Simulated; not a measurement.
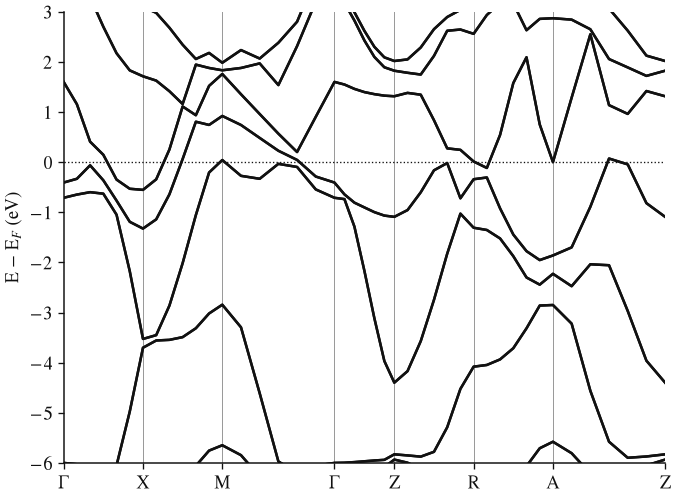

Describe the figure.

Band structure of ZrHg, space group P4/mmm, 2 atoms in the cell (a = 3.147 Å, c = 4.170 Å (tetragonal axes)). LDA, all-electron LAPW, relativistic spinors, spin-orbit coupling, no magnetisation, 6×6×5 k mesh, Gaussian smearing of 0.05 eV. Energies are counted from the Fermi level. The path runs straight from each named point to the next. The path has few k points, so lines between them are rough.

A metal: bands cross the Fermi level along this path. At X the nearest levels lie 0.55 eV below and 1.71 eV above the Fermi level.

The k mesh is thin for a metal, so its Fermi level is uncertain. The cell is at −5 GPa in this functional. Bands are joined in order of energy, so crossings between the computed points show as kinks or gaps.

Time and hardware: the LDA band structure with spin-orbit coupling behind this (2 atoms in its input) took 2.7 min of wall time on one thread of Arm Neoverse V2, with a peak memory of 0.61 GiB. The host was shared, and the program was a development build.
